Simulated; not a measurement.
# Angle-resolved view of monolayer GaS, strain +4 %

Aim: the bands that angle-resolved photoemission would see on monolayer GaS, strain +4 %, and the vacuum level.

Method: DFT, PBEsol, plane-wave PAW, scalar-relativistic; PAW set soft_1.

### 1. The structure

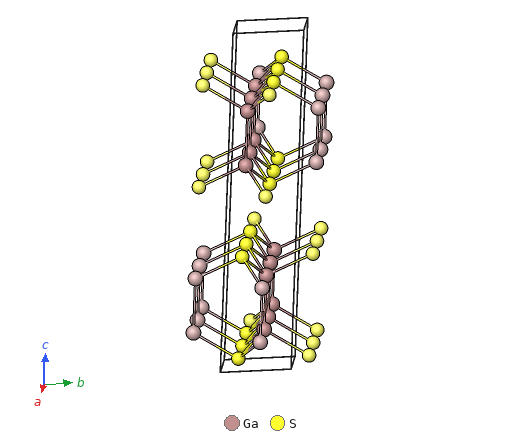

The cell as given, slightly off an axis (gallium pink, sulfur yellow). 3×1×1 cells are drawn. Some periodic images of atoms are drawn too.

### 2. The crystal that the slab is cut from

The crystal itself, as given and without relaxation, is the reference for what the surface changes.

input.yaml

```yaml
crystal:
  lattice:
    - [3.585, 0.0, 0.0]
    - [-1.7925, 3.1047010726, 0.0]
    - [0.0, 0.0, 15.5]
  atoms:
    - { symbol: Ga, position: [0.6666666667, 0.3333333333, 0.83] }
    - { symbol: Ga, position: [0.3333333333, 0.6666666667, 0.33] }
    - { symbol: Ga, position: [0.6666666667, 0.3333333333, 0.67] }
    - { symbol: Ga, position: [0.3333333333, 0.6666666667, 0.17] }
    - { symbol: S, position: [0.6666666667, 0.3333333333, 0.4] }
    - { symbol: S, position: [0.3333333333, 0.6666666667, 0.9] }
    - { symbol: S, position: [0.6666666667, 0.3333333333, 0.1] }
    - { symbol: S, position: [0.3333333333, 0.6666666667, 0.6] }
kpoints:
  mp_grid: { grid: [12, 12, 2] }
scf:
  occupations: { method: fermi_dirac, width: 0.02 }
  n_extra_bands: 12
hamiltonian:
  xc: pbesol
  pseudopotentials: { kind: paw, paw: { folder: soft_1 }, xc_functional: pbe }
output:
  forces: true
  stress: true
  dos:
    projected: true
    de: 0.05
    e_range: [-30, 12]
    nscf_kmesh: { grid: [12, 12, 4] }
```

Launch:

```sh
dft run input.yaml --threads 4 --pin off --max-ram 11264MiB --backend cpu --events-out ev --progress --plain --runs-dir out
```

Numbers of over 12 decimals in the logs are rounded to 6 here.

What it wrote:

```text
scf.n_extra_bands = 12 over 38 filled bands (N_el = 76.0): the run solves 50 bands
Engine: dft, aarch64-unknown-linux-gnu
Pseudopotentials: kind: paw
Pseudopotential: Ga, paw, valence charge 13, recommended cutoff 420 eV (normal), soft_1/Ga.paw
Pseudopotential: S, paw, valence charge 6, recommended cutoff 420 eV (normal), soft_1/S.paw
Functional definition: PBEsol
  exchange = pbesol_x
  correlation = pbesol_c
Crystal: 8 atoms, lattice volume = 172.520 Å³
Basis set: ecut = 420 eV, 3333 PW (Γ), exchange–correlation on 48×48×216 points (8 copies of the dense FFT grid, shifted against one another)
Bands: 50, of which v1, the nominal top of the filled ones, is band 38 counted from 1 (37 counted from 0)
Symmetry: 24 space group operations
Space group: P63/mmc (ITA 194), of the structure as read, at distance tolerance 5.6e-5 Å
k-points: 38 of 288
Non-local potential: Ga, projectors of the file, l = 0: 2, l = 1: 2, l = 2: 3, l = 3: 1
Non-local potential: S, projectors of the file, l = 0: 2, l = 1: 2, l = 2: 1
PAW form: soft (Blöchl's): semilocal exchange-correlation on the pseudo side does not see the compensation charge
PAW frozen core: Ga, regenerated for the run's functional, and the local potential with it (the file was generated under x = pbe(κ = 0.804, μ = 0.219515), c = pbe(β = 0.066725))
PAW frozen core: S, regenerated for the run's functional, and the local potential with it (the file was generated under x = pbe(κ = 0.804, μ = 0.219515), c = pbe(β = 0.066725))
PAW one-centre angular grid: Ga, 590 points (default); XC on 64 Gauss nodes
PAW one-centre angular grid: S, 110 points (default); XC on 64 Gauss nodes
Initial density: superposition of atomic densities (chi_scale 0.1, normalization cell, long waves kept (reshape's long-wave potential 0.58 eV rms))
Initial wavefunctions: pseudopotential atomic-orbital guess
Functional: x = pbesol(κ = 0.804, μ = 0.123457), c = pbesol(β = 0.046)
SCF iter   1: F=—  HF=-18519.970742 eV  |F-HF|=—  |Δ(HF+E_count)|=         —  Δρ=5.03e-2  dr2=1.06e1  ethr=3.10e-3  ⟨swp⟩=6.2  Hψ=7753  notcnv=0  defer=10
preconditioner: auto → Resta (q_TF=auto, 2.380 Å⁻¹)  ε∞=3.5  [insulator: Δε(μ)=1.151 eV  Ē_g=15.438 eV  σ=0.020 eV  W_gap=1.00  n_scr=52 (ndim 8)  ℏωp=24.6 eV  f_vac=0.013  D(μ)=0.00/eV (n_scr^D=0)  ε∞_Penn≈3.5]
SCF iter   2: F=—  HF=-18517.940649 eV  |F-HF|=—  |Δ(HF+E_count)|=    2.03e0  Δρ=2.28e-2  dr2=8.11e-1  ethr=3.10e-3  ⟨swp⟩=4.1  Hψ=4114  notcnv=0  defer=286
SCF iter   3: F=—  HF=-18517.681021 eV  |F-HF|=—  |Δ(HF+E_count)|=   2.60e-1  Δρ=1.03e-2  dr2=1.59e-1  ethr=1.07e-3  ⟨swp⟩=3.1  Hψ=3484  notcnv=0  defer=286
SCF iter   4: F=—  HF=-18517.647442 eV  |F-HF|=—  |Δ(HF+E_count)|=   3.36e-2  Δρ=2.91e-3  dr2=1.15e-2  ethr=2.09e-4  ⟨swp⟩=2.8  Hψ=3355  notcnv=0  defer=286
SCF iter   5: F=—  HF=-18517.644545 eV  |F-HF|=—  |Δ(HF+E_count)|=   2.90e-3  Δρ=1.07e-3  dr2=2.34e-3  ethr=1.51e-5  ⟨swp⟩=2.0  Hψ=3228  notcnv=0  defer=286
SCF iter   6: F=—  HF=-18517.646158 eV  |F-HF|=—  |Δ(HF+E_count)|=   1.61e-3  Δρ=3.20e-4  dr2=1.90e-4  ethr=3.08e-6  ⟨swp⟩=2.0  Hψ=2962  notcnv=0  defer=286
SCF iter   7: F=—  HF=-18517.646415 eV  |F-HF|=—  |Δ(HF+E_count)|=   2.58e-4  Δρ=6.40e-5  dr2=9.17e-6  ethr=2.49e-7  ⟨swp⟩=2.0  Hψ=2229  notcnv=0  defer=286
SCF iter   8: F=—  HF=-18517.646454 eV  |F-HF|=—  |Δ(HF+E_count)|=   3.89e-5  Δρ=1.38e-5  dr2=3.85e-7  ethr=1.21e-8  ⟨swp⟩=2.0  Hψ=2544  notcnv=0  defer=286
SCF iter   9: F=-18517.646455 eV  HF=-18517.646455 eV  |F-HF|=3.94e-8  |Δ(HF+E_count)|=   1.17e-6  Δρ=3.09e-6  dr2=1.94e-8  ethr=1.32e-10  ⟨swp⟩=13.9  Hψ=11080  notcnv=0
SCF 1 converged in 9 iterations: F = -18517.646455 eV  dr2 = 1.94e-8
  greatest PAW one-centre occupation: 0.995 electrons in one spin orbital (limit 2), on the Ga atom at site 2 (counted from 0), in its partial waves of l = 2
NSCF: frozen V_eff on 57 k-points
SCF converged after 9 iterations
Free energy (F): -18517.646455 eV
Harris-Foulkes:  -18517.646455 eV  (|F-HF|=3.94e-8)
Internal energy: -18517.646455 eV  (E = F + TS)
E sigma→0 (E₀):  -18517.646455 eV
Fermi energy:    6.981698 eV
--- Per-component energies (eV) ---
  E_band       = -323.687307
  E_kinetic    = 867.054112
  E_local      = -7926.230764  (includes V_loc(G=0)·N_el)
  E_nonlocal   = -229.318938
  E_hartree    = 4592.108449
  E_xc         = -601.734375
  E_vxc        = -552.361723  (∫ρ·V_xc dr)
  E_paw        = -10177.451027  (= ΣΔE_a)
  E_vpaw       = -1667.049145  (= ΣTr[D̂ρ^β])
  E_aug_tail   = -0.000844  (compensation charges beyond the density's cutoff)
  E_ewald      = -5045.772784
  E_core_change = 3.699714  (= ΣΔE_core)
  E_smearing   = -0.000000  (= −TS)
  E_closure    = 0.000000  (closes the sum)
  Σ components = -18517.646455   (vs F -18517.646455, Δ=0.00e0)
--- Forces (eV/Å), atoms counted from 1 ---
  atom   1  Ga     0.00000000    -0.00000000    -0.21314938
  atom   2  Ga     0.00000000     0.00000000    -0.21314938
  atom   3  Ga    -0.00000000    -0.00000000     0.21314938
  atom   4  Ga     0.00000000     0.00000000     0.21314938
  atom   5  S     -0.00000000     0.00000000    -0.10705417
  atom   6  S     -0.00000000    -0.00000000    -0.10705417
  atom   7  S      0.00000000     0.00000000     0.10705417
  atom   8  S     -0.00000000    -0.00000000     0.10705417
  max |Σ_I F_I| component: 2.78e-17 eV/Å
--- Stress (GPa, compression-positive) ---
       -0.695653       0.000000       0.000000
        0.000000      -0.695653       0.000000
        0.000000       0.000000      -1.122013
  P = ⅓ Tr σ = -0.8378 GPa (-8.378 kbar)
--- Band table (eV; the first three rows and the last of 38) ---
  k-point 0: bands = [... 34 lower, 4.7638, 4.8296, 4.8296, 6.2596, 7.7966, 8.5141, 8.9734, 9.1875, ... 8 higher]
  k-point 1: bands = [... 34 lower, 4.7991, 4.7991, 5.5058, 5.5058, 8.2554, 8.2554, 9.0613, 9.0613, ... 8 higher]
  k-point 2: bands = [... 34 lower, 4.6258, 4.7331, 5.0116, 6.2159, 8.2626, 8.8456, 9.3675, 9.5763, ... 8 higher]
  k-point 37: bands = [... 34 lower, 3.6861, 3.6861, 4.4115, 4.4115, 8.1560, 8.1560, 9.2580, 9.2580, ... 8 higher]
```

The job ended after 9.5 s (4 threads of Arm Neoverse V2, shared host; peak memory 0.62 GiB).

This step gave:

```yaml
free_energy: -18517.6465 eV
fermi_energy: 6.982 eV
symmetry_operations: 24
pressure: -0.8378 GPa
gap_on_the_k_mesh: 1.463 eV
zero_of_energy: valence-band maximum
share_of_occupied_states_in_no_projected_shell: 0.0029 of the occupied states in the window
```

Recipe: projected DOS times atomic cross section and asymmetry factor (unpolarised light, 90° from the beam), occupied states only, Fermi edge at 20 K, a Lorentzian width of 0.1 eV growing by 0.05 eV per eV of binding energy, and a resolution of 0.2 eV. Curves are cut 10 eV under the photon energy, above any shell that the free atom's threshold puts out of reach, or at the lower edge of the window: 11.2 eV at 21.2 eV, 16.6 eV at 40.8 eV, 16.6 eV at 250 eV, 16.6 eV at 1486.7 eV and 16.6 eV at 8047.8 eV. Matrix elements of the solid and inelastic losses aren't modelled, nor non-dipole terms, which matter above 3 keV.

Share of each shell in the spectrum's area (%), by photon energy:

| shell | 21.2 eV | 40.8 eV | 250 eV | 1486.7 eV | 8047.8 eV |
| --- | --- | --- | --- | --- | --- |
| Ga 4s | 0.2 | 2.2 | 0.5 | 4.1 | 28.5 |
| Ga 4p | 9.2 | 1.5 | 0.4 | 2.2 | 4.5 |
| Ga 3d | 0.0 | 74.1 | 92.0 | 77.6 | 24.9 |
| S 3s | 0.0 | 10.0 | 2.1 | 10.0 | 37.8 |
| S 3p | 90.6 | 12.2 | 4.9 | 6.1 | 4.3 |

Cross sections used, in Mb an electron:

| shell | 21.2 eV | 40.8 eV | 250 eV | 1486.7 eV | 8047.8 eV |
| --- | --- | --- | --- | --- | --- |
| Ga 4s | 0.0091 | 0.067 | 0.011 | 5.8e-4 | 1.6e-5 |
| Ga 4p | 0.35 | 0.035 | 0.0048 | 2.1e-4 | 1.9e-6 |
| Ga 3d | - | 0.40 | 0.25 | 0.0015 | 2.2e-6 |
| S 3s | - | 0.21 | 0.029 | 9.8e-4 | 1.5e-5 |
| S 3p | 1.1 | 0.14 | 0.026 | 2.5e-4 | 8.4e-7 |

### 3. Relaxation

System of this step: GaS. The cell holds 4 atoms: 2 S and 2 Ga. Its edges and angles: a = 3.728 Å, b = 3.728 Å, c = 19.650 Å, α = 90.0°, β = 90.0°, γ = 120.0°. It derives from GaS. How the cell was made: sheets cut from a layered crystal; 1 sheet; biaxial strain (%): 4. Regions: L1, 1 atom (1 S); L2, 1 atom (1 Ga); L3, 1 atom (1 Ga); rest, 1 atom (1 S). Vacuum lies along c.

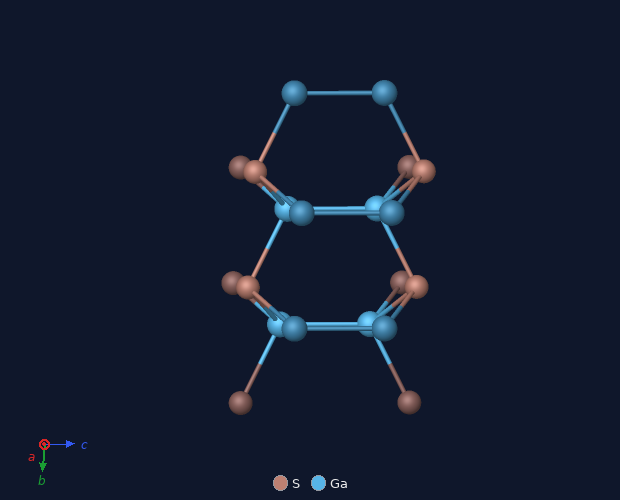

The cell of this step (sulfur pink, gallium blue). 1×2×1 cells are drawn. Some periodic images of atoms are drawn too.

The cut or typed positions aren't at rest, and spectra shift with geometry, so the relaxation comes first. A dispersion term is on.

input.yaml

```yaml
crystal:
  lattice:
    - [3.7284, 0.0, 0.0]
    - [-1.8642, 3.2288891159, 0.0]
    - [0.0, 0.0, 19.65]
  atoms:
    - { symbol: S, position: [0.666666667, 0.333333333, 0.618320611] }
    - { symbol: Ga, position: [0.333333333, 0.666666667, 0.563104326] }
    - { symbol: Ga, position: [0.333333333, 0.666666667, 0.436895674] }
    - { symbol: S, position: [0.666666667, 0.333333333, 0.381679389] }
kpoints:
  mp_grid: { grid: [6, 6, 1] }
scf:
  occupations: { method: fermi_dirac, width: 0.02 }
  n_extra_bands: 8
hamiltonian:
  xc: pbesol
  pseudopotentials: { kind: paw, paw: { folder: soft_1 }, xc_functional: pbe }
  dispersion: d3bj
output:
  forces: true
  write_potential: true
  volumetric_format: []
relax:
  f_tol: 0.03
  max_steps: 45
```

What it wrote:

```text
[...]
Crystal: 4 atoms, lattice volume = 236.558 Å³
Basis set: ecut = 420 eV, 4673 PW (Γ), exchange–correlation on 50×50×270 points (8 copies of the dense FFT grid, shifted against one another)
Bands: 27, of which v1, the nominal top of the filled ones, is band 19 counted from 1 (18 counted from 0)
Symmetry: 12 space group operations
[...]
k-points: 7 of 36 (time reversal used)
[...]
SCF iter   1: F=—  HF=-9259.692436 eV  |F-HF|=—  |Δ(HF+E_count)|=         —  Δρ=2.51e-2  dr2=1.75e0  ethr=3.10e-3  ⟨swp⟩=8.0  Hψ=1083  notcnv=0
[...]
SCF iter   6: F=-9259.257473 eV  HF=-9259.257484 eV  |F-HF|=1.07e-5  |Δ(HF+E_count)|=   5.68e-5  Δρ=8.60e-5  dr2=9.42e-6  ethr=5.92e-8  ⟨swp⟩=13.0  Hψ=1899  notcnv=0
SCF 1 converged in 6 iterations: F = -9259.257473 eV  dr2 = 9.42e-6
[...]
relax step   1: F+E_penalty+E_count = -9259.25747310 eV  Δ(F+E_penalty+E_count) = +0.000e0 eV  max|allowed force component| = 6.146e-1 eV/Å  Δτ_max = 0.0000 Å  (6 SCF iters, dr2 threshold 2.25e-5 eV, accepted)
[...]
iter 1 solved again at ethr=8.41e-5 eV; its pass at ethr=3.10e-3 eV (dr2=3.19e-2 eV) is discarded
[...]
SCF iter   5: F=-9259.317170 eV  HF=-9259.317177 eV  |F-HF|=6.42e-6  |Δ(HF+E_count)|=   2.80e-6  Δρ=6.48e-5  dr2=7.49e-6  ethr=6.21e-8  ⟨swp⟩=12.6  Hψ=1877  notcnv=0
SCF 2 converged in 5 iterations: F = -9259.317170 eV  dr2 = 7.49e-6
relax step   2: F+E_penalty+E_count = -9259.31717027 eV  Δ(F+E_penalty+E_count) = -5.970e-2 eV  max|allowed force component| = 1.453e-2 eV/Å  Δτ_max = 0.1092 Å  (5 SCF iters, dr2 threshold 2.36e-5 eV, accepted)
[...]
SCF iter   5: F=-9259.317176 eV  HF=-9259.317176 eV  |F-HF|=2.42e-9  |Δ(HF+E_count)|=   1.09e-9  Δρ=1.18e-6  dr2=3.18e-9  ethr=2.63e-10  ⟨swp⟩=10.0  Hψ=1208  notcnv=0
SCF 3 converged in 5 iterations: F = -9259.317176 eV  dr2 = 3.18e-9
relax step   3: F+E_penalty+E_count = -9259.31717556 eV  Δ(F+E_penalty+E_count) = -5.287e-6 eV  max|allowed force component| = 1.382e-2 eV/Å  Δτ_max = 0.0000 Å  (5 SCF iters, accepted)
NSCF: frozen V_eff on 7 k-points
the band table was solved once a step of the walk had ended and its energy, with any forces and stress, was formed, with the checks that follow a solve (1241 applications of the Hamiltonian). They found nothing against the state; the energy, forces and stress were not computed again (output.eigenvalues in the input reference)
SCF converged after 5 iterations
Free energy (F): -9259.317176 eV
[...]
Internal energy: -9259.317176 eV  (E = F + TS)
E sigma→0 (E₀):  -9259.317176 eV
Fermi energy:    -0.879978 eV
[...]
--- Forces (eV/Å), atoms counted from 1 ---
  atom   1  S      0.00000000     0.00000000     0.00398534
  atom   2  Ga     0.00000000     0.00000000     0.01381502
  atom   3  Ga    -0.00000000     0.00000000    -0.01381502
  atom   4  S      0.00000000     0.00000000    -0.00398534
  max |Σ_I F_I| component: 1.71e-16 eV/Å
--- Band table (eV; the first three rows and the last of 7) ---
  k-point 0: bands = [... 15 lower, -3.1155, -2.9878, -2.9878, -1.8375, -0.0952, 1.0477, 2.8625, 2.8625, ... 4 higher]
  k-point 1: bands = [... 15 lower, -3.9437, -3.4753, -3.3018, -1.7006, 0.9858, 1.4798, 2.7015, 3.3418, ... 4 higher]
  k-point 2: bands = [... 15 lower, -4.0577, -3.8233, -3.7877, -2.2608, 0.6106, 0.9274, 3.2607, 3.3740, ... 4 higher]
  k-point 6: bands = [... 15 lower, -5.6145, -4.0391, -3.3161, -3.1915, 1.0142, 2.0121, 3.2373, 4.2410, ... 4 higher]
--- Relaxed structure (3 steps of the walk, 3 accepted, 0 SCFs on fresh bases) ---
  F+E_penalty+E_count = -9259.31717556 eV   max|allowed force component| = 1.382e-2 eV/Å
  atoms:
    - { symbol: S, position: [0.666667, 0.333333, 0.612764] }
    - { symbol: Ga, position: [0.333333, 0.666667, 0.561782] }
    - { symbol: Ga, position: [0.333333, 0.666667, 0.438218] }
    - { symbol: S, position: [0.666667, 0.333333, 0.387236] }
```

Run time: 2.5 s. Hardware: 4 threads; peak memory 0.47 GiB.

Step by step:

| step | energy less that of the first step (eV) | largest force component (eV/Å) |
| --- | --- | --- |
| 1 | 0.0000 | 0.6146 |
| 2 | -0.0597 | 0.0145 |
| 3 | -0.0597 | 0.0138 |

The run keeps the 12 symmetry operations that it works with, so distortions that break them were not tested.

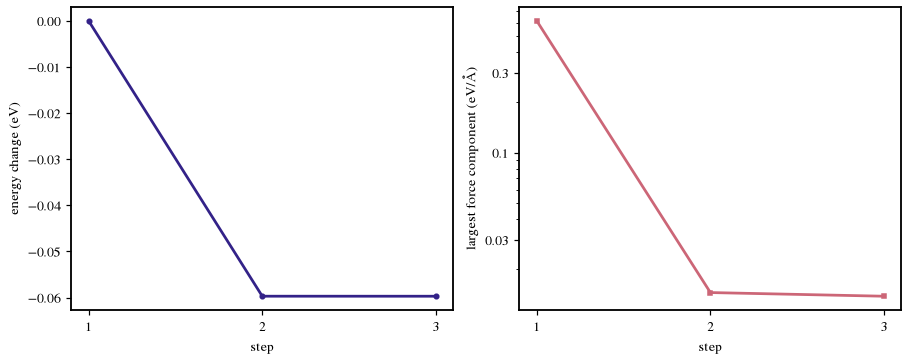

Energy and largest force along the relaxation.

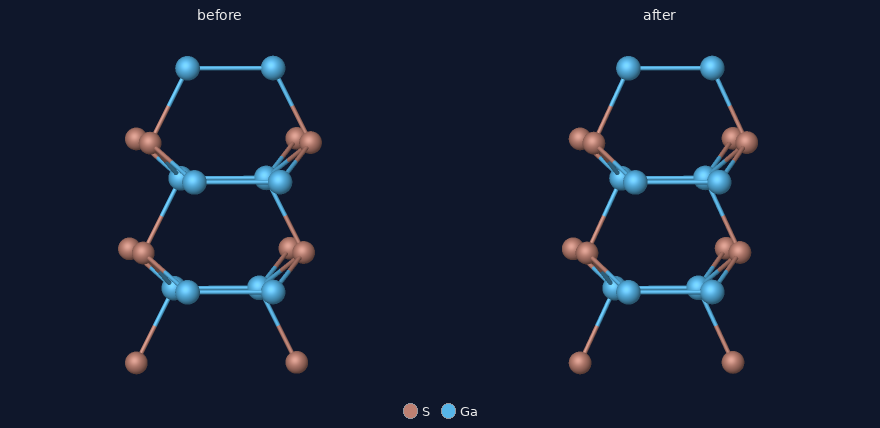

The structure before and after the relaxation, drawn at the same scale.

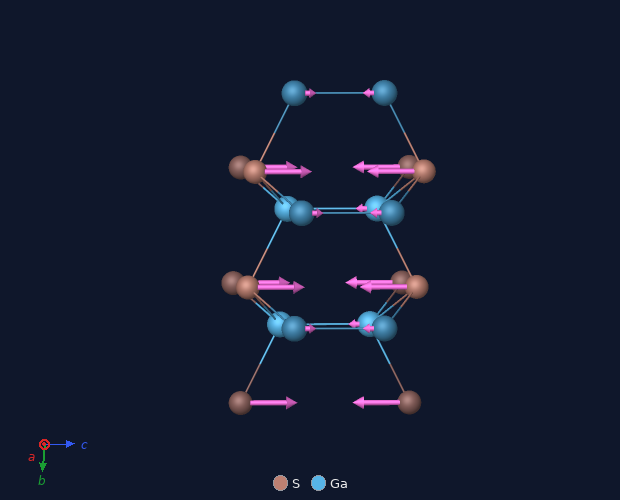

Displacements in the relaxation, exaggerated; the longest in the cell stands for 0.11 Å. 1×2×1 cells are drawn. Some periodic images of atoms are drawn too.

The atoms that moved most (Å):

| atom | dx | dy | dz | length |
| --- | --- | --- | --- | --- |
| S1 | 0.000 | 0.000 | -0.109 | 0.109 |
| S4 | 0.000 | 0.000 | 0.109 | 0.109 |
| Ga3 | 0.000 | 0.000 | 0.026 | 0.026 |
| Ga2 | 0.000 | 0.000 | -0.026 | 0.026 |

Final coordinates:

```xyz
4
Lattice="3.7284 0.0000 0.0000 -1.8642 3.2289 0.0000 0.0000 0.0000 19.6500" Properties=species:S:1:pos:R:3
S     1.8642    1.0763   12.0408
Ga    0.0000    2.1526   11.0390
Ga    0.0000    2.1526    8.6110
S     1.8642    1.0763    7.6092
```

This step gave:

| Property | Result |
| --- | --- |
| free energy | -9259.3172 eV |
| Fermi energy | -0.8800 eV |
| symmetry operations | 12 |
| gap on the k-mesh | 1.605 eV |
| ionisation potential, upper face | 6.041 eV |
| upper vacuum level less the lowest empty level (Kohn–Sham affinity) | 4.435 eV |
| ionisation potential, lower face | 6.041 eV |

The relaxation ends 15 meV an atom lower, with a largest force component of 0.014 eV/Å.

(Continued in part 2 of 3.)

[Logs are printed without paths, hosts, clocks, repeated set-up lines and the standing remarks that a program may print on its own settings, such as how far it seeks lower states.]

[Hosts, paths, dates, database ids (printed as entryN), source tags and the programs' standing remarks are cut or masked in the printed files.]

[Maps of the electrostatic potential energy from the program leave out the sawtooth potential of an applied field or a dipole correction, so their vacuum need not be flat; work functions include it.]
